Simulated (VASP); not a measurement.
# Electronic density of states of Bi₂S₃

Bismuthinite (Bi₂S₃) in the orthorhombic space group Pnma; a = 11.267 Å, b = 3.993 Å and c = 11.041 Å. Computed with optB86b-vdW in VASP (3 × 8 × 3 k-points). The cell was relaxed with optB86b-vdW. Zero is the top of the valence band.

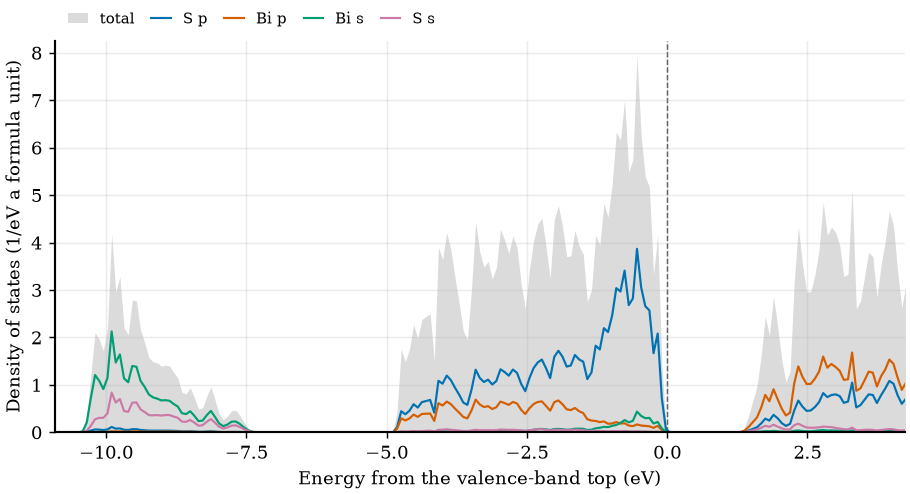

On the mesh of the run the filled and the empty states are 1.23 eV apart. The filled states reach without a break from zero down to about −4.8 eV and hold 18 electrons a formula unit; taken together they are mainly S p (about 40 %). Below them, between −10.4 and −7.4 eV, lie states for 4 electrons: mainly Bi s (about 50 %). The run's other 26 electrons a formula unit lie deeper. Gaps from optB86b-vdW tend to be too small. The curves by orbital and the shares of the total count only what lies inside spheres round the atoms; the rest lies between them. The run leaves out spin–orbit coupling, which for Bi splits and shifts bands noticeably.

Measured cost: 7.6 min on 8 MPI ranks of AMD EPYC 7R43 (Zen 3), shared host (VASP, SCF and DOS, optB86b-vdW, Bi2S3, 20 atoms, k-mesh 3×8×3, cutoff 400 eV).
